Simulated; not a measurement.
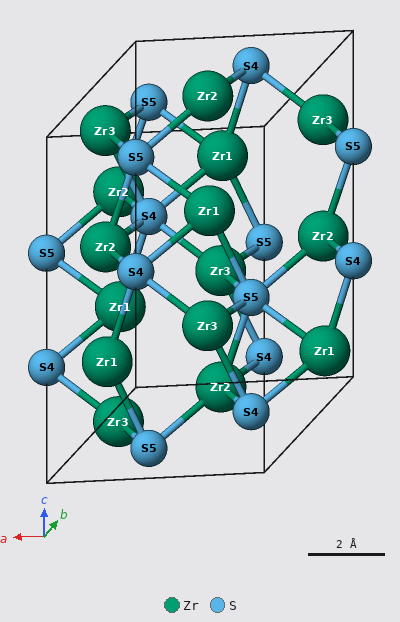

Fig. 1: The structure (ball-and-stick view of the cell 3 times as large as that of the calculation, set on its symmetry axes, seen at an oblique angle; atoms are numbered from 1 in the order of the input). An atom can appear more than once, as a periodic image.

# Single-point calculation of Zr3S2

- system: Zr3S2 (R32, 5 atoms in the cell)
- method: DFT PBEsol, scalar-relativistic, plane waves, PAW, no spin polarisation

The structure derives from a Materials Project entry. Figures and captions count atoms from 1; the log counts them from 0 in places.

The program's output
```
Engine: dft, aarch64-unknown-linux-gnu
Pseudopotentials: kind: paw
Pseudopotential: Zr, paw, valence charge 12, recommended cutoff 420 eV (normal), Zr.paw
Pseudopotential: S, paw, valence charge 6, recommended cutoff 420 eV (normal), S.paw
Functional definition: PBEsol
  exchange = pbesol_x
  correlation = pbesol_c
Crystal: 5 atoms, lattice volume = 101.788 Å³
Basis set: ecut = 420 eV, 1949 PW (Γ), exchange–correlation on 72×72×72 points (8 copies of the dense FFT grid, shifted against one another)
Bands: 29, of which v1, the nominal top of the filled ones, is band 24 counted from 1 (23 counted from 0)
Symmetry: 6 space group operations
Space group: R32 (ITA 155), of the structure as read, at distance tolerance 4.7e-5 Å
k-points: 32 of 216 (time reversal used)
Non-local potential: Zr, projectors of the file, l = 0: 3, l = 1: 2, l = 2: 2, l = 3: 2
Non-local potential: S, projectors of the file, l = 0: 2, l = 1: 2, l = 2: 2
PAW form: soft (Blöchl's): semilocal exchange-correlation on the pseudo side does not see the compensation charge
PAW frozen core: Zr, regenerated for the run's functional, and the local potential with it (the file was generated under x = pbe(κ = 0.804, μ = 0.2195149727645171), c = pbe(β = 0.06672455060314922))
PAW frozen core: S, regenerated for the run's functional, and the local potential with it (the file was generated under x = pbe(κ = 0.804, μ = 0.2195149727645171), c = pbe(β = 0.06672455060314922))
PAW one-centre angular grid: Zr, 590 points (default); XC on 64 Gauss nodes
PAW one-centre angular grid: S, 110 points (default); XC on 64 Gauss nodes
Initial density: superposition of atomic densities (neutral atoms: chi_scale 0, normalization atom), corrected by the library's trained network
Initial wavefunctions: pseudopotential atomic-orbital guess
Functional: x = pbesol(κ = 0.804, μ = 0.12345679012345678), c = pbesol(β = 0.046)
SCF iter   1: F=—  HF=-14161.615270 eV  |F-HF|=—  |Δ(HF+E_count)|=         —  Δρ=6.60e-3  dr2=4.21e-2  ethr=1.77e-3  ⟨swp⟩=4.7  Hψ=3809  notcnv=0
preconditioner: auto → Kerker (q_TF=auto, 2.407 Å⁻¹)  [metal: Δε(μ)=0.024 eV  Ē_g=6.562 eV  σ=0.100 eV  W_gap=0.14  n_scr=20 (ndim 8)  ℏωp=18.0 eV  f_vac=0.000  D(μ)=2.27/eV (n_scr^D=14)]
SCF iter   2: F=—  HF=-14161.609053 eV  |F-HF|=—  |Δ(HF+E_count)|=   6.22e-3  Δρ=3.90e-3  dr2=1.54e-2  ethr=8.78e-5  ⟨swp⟩=1.0  Hψ=1184  notcnv=0
SCF iter   3: F=—  HF=-14161.607327 eV  |F-HF|=—  |Δ(HF+E_count)|=   1.73e-3  Δρ=5.31e-4  dr2=3.70e-4  ethr=3.22e-5  ⟨swp⟩=2.1  Hψ=1276  notcnv=0
SCF iter   4: F=—  HF=-14161.607301 eV  |F-HF|=—  |Δ(HF+E_count)|=   2.61e-5  Δρ=1.41e-4  dr2=2.35e-5  ethr=7.70e-7  ⟨swp⟩=2.2  Hψ=1333  notcnv=0
SCF iter   5: F=—  HF=-14161.607287 eV  |F-HF|=—  |Δ(HF+E_count)|=   1.42e-5  Δρ=2.79e-5  dr2=1.03e-6  ethr=4.90e-8  ⟨swp⟩=2.2  Hψ=1423  notcnv=0
SCF iter   6: F=-14161.607287 eV  HF=-14161.607287 eV  |F-HF|=1.79e-8  |Δ(HF+E_count)|=   1.19e-8  Δρ=6.97e-6  dr2=7.26e-8  ethr=2.08e-10  ⟨swp⟩=5.8  Hψ=3897  notcnv=0
SCF 1 converged in 6 iterations: F = -14161.607287 eV  dr2 = 7.26e-8
  greatest PAW one-centre occupation: 0.996 electrons in one spin orbital (limit 2), on the Zr atom at site 1 (counted from 0), in its partial waves of l = 0
```

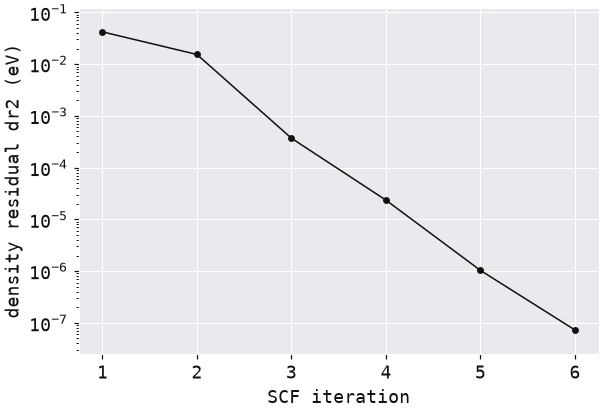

Fig. 2: Convergence of the self-consistent field: density residual dr2 against the SCF iteration. The residual falls at every step.

```
SCF converged after 6 iterations
Free energy (F): -14161.607287 eV
Harris-Foulkes:  -14161.607287 eV  (|F-HF|=1.79e-8)
Internal energy: -14161.595651 eV  (E = F + TS)
E sigma→0 (E₀):  -14161.601469 eV
Entropy (-TS):   -0.011636 eV (-2.327 meV/atom)
Fermi energy:    12.644141 eV
--- Per-component energies (eV) ---
  E_band       = -299.204939
  E_kinetic    = 1217.780131
  E_local      = -2261.390399  (includes V_loc(G=0)·N_el)
  E_nonlocal   = 300.602857
  E_hartree    = 723.909545
  E_xc         = -676.196310
  E_vxc        = -749.355088  (∫ρ·V_xc dr)
  E_paw        = -9868.739958  (= ΣΔE_a)
  E_vpaw       = -254.654757  (= ΣTr[D̂ρ^β])
  E_aug_tail   = 0.000074  (compensation charges beyond the density's cutoff)
  E_ewald      = -3598.182649
  E_core_change = 0.621060  (= ΣΔE_core)
  E_smearing   = -0.011636  (= −TS)
  E_closure    = 0.000000  (closes the sum)
  Σ components = -14161.607287   (vs F -14161.607287, Δ=0.00e0)
--- Forces (eV/Å), atoms counted from 1 ---
  atom   1  Zr     0.13148218     0.00000000     0.00000000
  atom   2  Zr    -0.06574109     0.11386690    -0.00000000
  atom   3  Zr    -0.06574109    -0.11386690     0.00000000
  atom   4  S     -0.00000000     0.00000000     0.00991709
  atom   5  S     -0.00000000    -0.00000000    -0.00991709
  max |Σ_I F_I| component: 5.55e-17 eV/Å
--- Stress (GPa, compression-positive) ---
       -4.979211       0.000000       0.000000
        0.000000      -4.979211      -0.000000
        0.000000      -0.000000      -5.372949
  P = ⅓ Tr σ = -5.1105 GPa (-51.105 kbar)
--- Band table (eV; the first three rows and the last of 32) ---
  k-point 0: bands = ["-36.3552", "-36.2760", "-36.2760", "-14.5474", "-14.5474", "-14.5429", "-14.5264", "-14.4682", "-14.4682", "-14.3959", "-14.1357", "-14.1357", "-2.2863", "-1.0613", "6.7189", "6.7189", "7.0428", "8.4195", "8.5985", "8.5985", "10.0509", "10.8134", "12.7534", "12.7534", "13.3372", "13.3372", "14.6569", "15.3860", "15.3860"]
  k-point 1: bands = ["-36.3495", "-36.2820", "-36.2756", "-14.6016", "-14.5856", "-14.5593", "-14.4998", "-14.4400", "-14.3993", "-14.3647", "-14.1839", "-14.1459", "-2.1682", "-1.0961", "6.5884", "6.8735", "7.1145", "8.1159", "8.4123", "8.6881", "10.3588", "11.0928", "12.4856", "12.6299", "12.9837", "13.5628", "14.2395", "15.0996", "15.4679"]
  k-point 2: bands = ["-36.3342", "-36.2952", "-36.2775", "-14.6318", "-14.6241", "-14.5610", "-14.4749", "-14.4332", "-14.3443", "-14.2958", "-14.2638", "-14.1756", "-1.8768", "-1.2184", "6.7073", "6.8108", "7.1148", "7.7794", "8.1672", "8.8291", "10.9238", "11.4984", "12.1391", "12.2352", "12.6002", "13.7338", "14.0223", "14.5892", "15.3583"]
  k-point 31: bands = ["-36.3353", "-36.2850", "-36.2850", "-14.8016", "-14.5772", "-14.5083", "-14.5083", "-14.4881", "-14.3951", "-14.3951", "-14.1125", "-14.1125", "-1.1782", "-0.9656", "5.6157", "6.8656", "6.8656", "7.7124", "8.3476", "8.3476", "11.8751", "12.2678", "12.4697", "12.4697", "12.9720", "12.9720", "13.7206", "13.7206", "14.8497"]
```

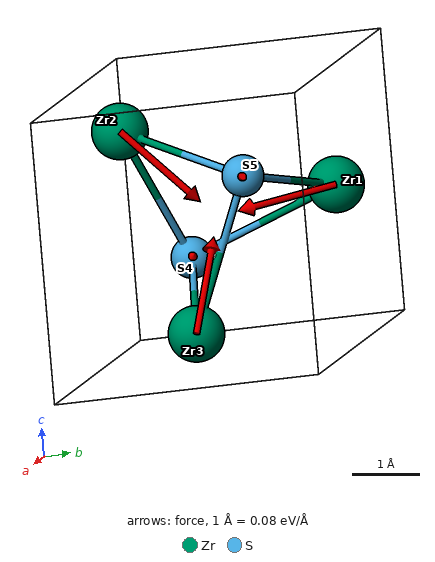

Fig. 3: Forces on the atoms as red arrows (ball-and-stick view of the cell of the calculation, seen slightly off an axis; atoms are numbered from 1 in the order of the input). The largest act on all 3 Zr atoms (0.13 eV/Å). The geometry is not a stationary point of this energy.

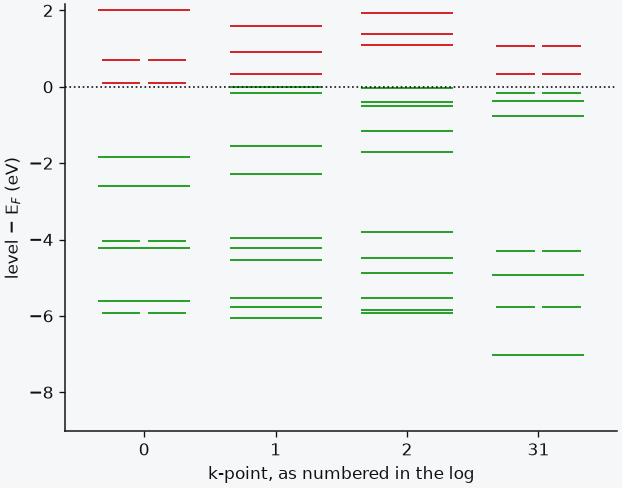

Fig. 4: Kohn–Sham levels near the Fermi level (dotted) at the few k-points that the log prints; levels within 0.02 eV of each other stand side by side. The system is metallic on the full mesh.

The run was set up as follows.

The input
```yaml
crystal:
  lattice:
    - [2.9025379727, 1.6757810799, 3.4877732718]
    - [-2.9025379727, 1.6757810799, 3.4877732718]
    - [0.0, -3.3515621597, 3.4877732718]
  atoms:
    - { symbol: Zr, position: [0.161273, 0.838727, 0.5] }
    - { symbol: Zr, position: [0.5, 0.161273, 0.838727] }
    - { symbol: Zr, position: [0.838727, 0.5, 0.161273] }
    - { symbol: S, position: [0.334977, 0.334977, 0.334977] }
    - { symbol: S, position: [0.665023, 0.665023, 0.665023] }
basis:
  ecutwfc: 420
kpoints:
  mp_grid: { grid: [6, 6, 6] }
hamiltonian:
  xc: pbesol
scf:
  occupations: { method: gaussian, width: 0.1 }
output:
  forces: true
  stress: true
  eigenvalues: true
```

Run as:
```bash
dft run input.yaml --threads 2 --pin off --max-ram 5120MiB --backend cpu --events-out ev --progress --plain --runs-dir out
```

Results in brief

| quantity | value |
| --- | --- |
| outcome | converged |
| space group (tolerance 0.01 Å) | R32 (155) |
| electrons treated | 48 |
| free energy | −14161.6073 eV |
| Fermi energy | 12.644 eV |
| gap on the k-point mesh | none (metallic) |
| pressure | −5.11 GPa |
| largest force (length of the vector) | 0.131 eV/Å |
| hardware | 2 threads of Arm Neoverse V1, 24 GiB of memory available, shared host |
| wall time | 4 s (CPU time 7.8 s) |
| peak memory | 0.36 GiB |

Remarks

The cell is under a tension of 5.1 GPa at this level, so it is not at its equilibrium volume.
